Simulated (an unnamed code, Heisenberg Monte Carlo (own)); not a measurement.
# VS2: checking a spin model with pencil and paper

The couplings of VS2 come from one DFT run. What ordering temperature do they give in mean field, and can the program's values be reproduced by hand?

Calculated with the unnamed code; PBEsol with U = 1.92 eV on V d; plane-wave spin-polarised DFT, collinear, default PAW files, exchange couplings from one run's states.

In doubt: couplings from runs with rigid moments are approximate, which bears on exchange couplings and what follows from them.

### Step 1. The starting structure

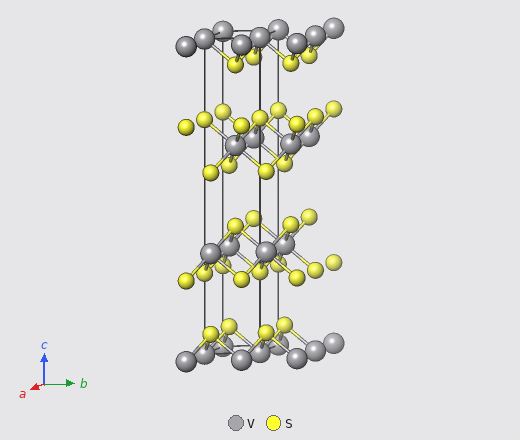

The starting structure, seen slightly off an axis (vanadium grey, sulfur yellow). 2×2×1 cells are drawn. This picture shows the conventional cell, with its axes. Bonds to atoms that aren't drawn are left out. Some periodic images of atoms are drawn too.

Coordinates:

```cif
data_structure
_symmetry_space_group_name_H-M 'P 1'
_symmetry_Int_Tables_number 1
_cell_length_a 6.4247
_cell_length_b 6.4247
_cell_length_c 6.4247
_cell_angle_alpha 29.473
_cell_angle_beta 29.473
_cell_angle_gamma 29.473
_cell_volume 56.82
loop_
_atom_site_label
_atom_site_type_symbol
_atom_site_fract_x
_atom_site_fract_y
_atom_site_fract_z
_atom_site_occupancy
V1 V 0.00000 0.00000 0.00000 1
S2 S 0.74391 0.74391 0.74391 1
S3 S 0.25609 0.25609 0.25609 1
```

### Step 2. Given

input.yaml reads:

```yaml
crystal:
  lattice:
    - [1.6342749416, 0.9435490774, 6.1413421183]
    - [-1.6342749416, 0.9435490774, 6.1413421183]
    - [0.0, -1.8870981549, 6.1413421183]
  atoms:
    - { symbol: V, position: [0.0, 0.0, 0.0], spin: 1.1 }
    - { symbol: S, position: [0.74390663, 0.74390663, 0.74390663] }
    - { symbol: S, position: [0.25609337, 0.25609337, 0.25609337] }
magnetization:
  spin_polarized: true
kpoints:
  mp_grid: { grid: [8, 8, 8] }
  band_path:
    path:
      - [0.0, 0.0, 0.0]
      - [0.5, 0.5, 0.5]
      - [0.8175967246, 0.1824032754, 0.5]
      - [0.5, -0.1824032754, 0.1824032754]
      - [0.5, 0.0, 0.0]
      - [0.0, 0.0, 0.0]
      - [0.3412016377, -0.3412016377, 0.0]
    npoints: 11
hamiltonian:
  xc: pbesol
  hubbard:
    sites: [{ species: V, l: d, u_eff: 1.92, starting_ns: occupation_matrices }]
scf:
  occupations: { method: fermi_dirac, width: 0.1 }
  lower_state_search: "off"
output:
  write_bands: true
  eigenstates:
    nscf_kmesh: { grid: [10, 10, 10] }
    top_band: c26
    exchange_couplings: { magnetic: [{ species: V }] }
checkpoint:
  read: ground.run
```

On the command line:

```console
> dft run input.yaml --threads 2 --pin off --max-ram 5120MiB --backend cpu --events-out ev --progress --plain --runs-dir out
```

Numbers of over 12 decimals in the logs are rounded to 6 here.

Output:

```text
[...]
k-point 0 ↑: bands = [... 9 lower, 6.8097, 6.8097, 6.9424, 7.0427, 8.0593, 8.0593, 10.8920, 10.8920, ... 1 higher]
  k-point 1 ↑: bands = [... 9 lower, 6.0493, 6.4506, 6.8892, 7.1534, 8.0079, 8.3055, 10.2648, 10.7111, ... 1 higher]
  k-point 2 ↑: bands = [... 9 lower, 4.7296, 6.0968, 6.6159, 6.7405, 8.1709, 8.3634, 10.0564, 10.5323, ... 1 higher]
  k-point 64 ↓: bands = [... 9 lower, 5.1061, 7.7996, 7.7996, 8.6611, 8.6611, 9.6202, 11.2942, 11.2942, ... 1 higher]
Occupation matrices written to <dir>
[key lines of the parts left out:]
SCF converged after 15 iterations
Magnetization: 1.0496 μB (13.0248 up, 11.9752 down)
Free energy (F): -4655.729507 eV
Fermi energy:    7.685277 eV
```

It took 5.7 min on 2 threads of Arm Neoverse V2, shared host; peak memory 1.3 GiB; 11 min of CPU time.

This run about the ferromagnetic state, at constrained moments, gave the couplings below. The convention is E = −Σ J_ij e_i·e_j over ordered pairs of unit vectors, so every pair counts twice and J > 0 favours parallel moments. The V atoms that carry the moments see the same couplings, so one of them stands for all; s is +1 for neighbours whose moment is parallel in this state and −1 for opposed ones.

| distance (Å) | neighbours z | s | J (meV) |
| --- | --- | --- | --- |
| 3.27 | 6 | +1 | 9.87 |
| 5.66 | 6 | +1 | 0.868 |
| 6.42 | 6 | +1 | 0.338 |
| 6.54 | 6 | +1 | 0.536 |

Shells beyond 6.54 Å are left out: from this cut on the running sum stays, over the next shells, within 2.5 % of the sum out to 11.7 Å, so closeness to the program's value is partly built in; the exercise shows the formula.

### Step 3. The molecular field

Replace the neighbours of one spin by their thermal mean, ⟨e_j⟩ = s_j m ẑ. Since each pair enters the energy twice, the spin feels E = −h e_z with h = 2 J₀ m and J₀ = Σ z s J. A classical unit vector in this field has m = L(h/k_BT), and the Langevin function starts as L(x) ≈ x/3. A solution with m ≠ 0 first appears where 2 J₀/(3 k_BT) = 1.

| distance (Å) | z × s × J | term (meV) | running J₀ (meV) | 2 J₀/3k_B (K) |
| --- | --- | --- | --- | --- |
| 3.27 | 6 × (+1) × (9.87) | 59.2 | 59.2 | 458 |
| 5.66 | 6 × (+1) × (0.868) | 5.21 | 64.4 | 498 |
| 6.42 | 6 × (+1) × (0.338) | 2.03 | 66.5 | 514 |
| 6.54 | 6 × (+1) × (0.536) | 3.22 | 69.7 | 539 |

With k_B = 0.08617 meV/K: T = 2 × 69.67 / (3 × 0.08617) = 539 K. The program, summing all shells, gives 557 K.

### Step 4. A magnon energy

A small precession e_i ∝ exp(iq·R_i) about the ferromagnet obeys ħω(q) = (2g/μ)[J(0) − J(q)], without damping, with g = 2, μ = 1.040 the moment in Bohr magnetons that a rotation carries, and J(q) = Σ J cos(q·R). At the point S0, q = (0.341, -0.341, 0.000) in fractions of the reciprocal vectors:

| distance (Å) | z | Σ cos(q·R) | (z − Σ cos) × J (meV) |
| --- | --- | --- | --- |
| 3.27 | 6 | -2.99 | 88.8 |
| 5.66 | 6 | 5.96 | 0.0381 |
| 6.42 | 6 | -0.17 | 2.09 |
| 6.54 | 6 | -2.97 | 4.81 |

The sum is 95.7 meV, so ħω = 4 × 95.69 / 1.040 = 368 meV. The program's branch has 380 meV there.

### Step 5. Energies of other orders

The energy of a collinear order is −Σ z s J a spin, with the signs s of that order. Summed by program over every pair out to 11.7 Å, against the free energies of self-consistent runs at a smearing of 0.1 eV (meV a magnetic atom, above «ferro +»; q in fractions of the reciprocal vectors of the smallest cell):

| typed order | from the couplings | self-consistent | largest moment (μB) |
| --- | --- | --- | --- |
| antiferro q=(1/2,1/2,1/2) +− | 2.79 | 2.86 | 1.13 |
| antiferro q=(0,1/2,1/2) +− | 89.2 | 33.9 | 1.04 |
| antiferro q=(0,0,1/2) +− | 87.9 | 34.2 | 1.04 |

### Step 6. What came out

- J₀ from the table: 69.7 meV
- mean-field temperature by hand: 539 K
- mean-field temperature of the program: 557 K
- magnon at S0, by hand and by the program: 368 and 380 meV

What this shows: The table gives J₀ = 69.7 meV and a mean-field temperature of 539 K, 3.3 % from the program's value. Summed by distance, the neighbours at 3.27 Å support the order most, with 59.2 meV. The couplings miss the energies of the other orders by up to 163 %; leaving out the last 1 Å of pairs moves the sums by up to 0.0282 meV. Fluctuations lower the estimate: 347 K by Tyablikov, 355 K by Monte Carlo (own code), smoothed heat-capacity peak and 236 K by its susceptibility peak, against 557 K in mean field.

To bear in mind: In sibling runs with other settings (the kind of rotation and strain; 7 of 7 at rigid moments) the mean-field temperature, where this order stays the lowest by its couplings, runs from 355 to 500 K. This exercise is set only for crystals whose listed pairs give the program's mean-field value within 4 %, so that agreement is no test of the method. Temperatures are for classical spins of fixed length. The cell is a computed entry of a database, at its computed volume; whether it is the phase that this substance takes at low temperature was not checked, so the results belong to this structure alone. The program's own search for lower states was off in the run that this rests on. This state has no gap, for one spin at least. Whether the real crystal is a metal was not checked: correlation or a distortion that this level or cell lacks can open a gap in such compounds, and a U can create order in a metal.

[Logs and program files are shortened in this print: banners, set-up blocks, solver, clock and traceback lines can be left out without a mark of their own.]

[Logs are printed without paths, hosts, clocks, repeated set-up lines and the standing remarks that a program may print on its own settings, such as how far it seeks lower states.]

[Hosts, paths, dates, database ids (printed as entryN), source tags and the programs' standing remarks are cut or masked in the printed files.]

[Where a cell is said to come from a database of computed structures, the database is the Materials Project.]
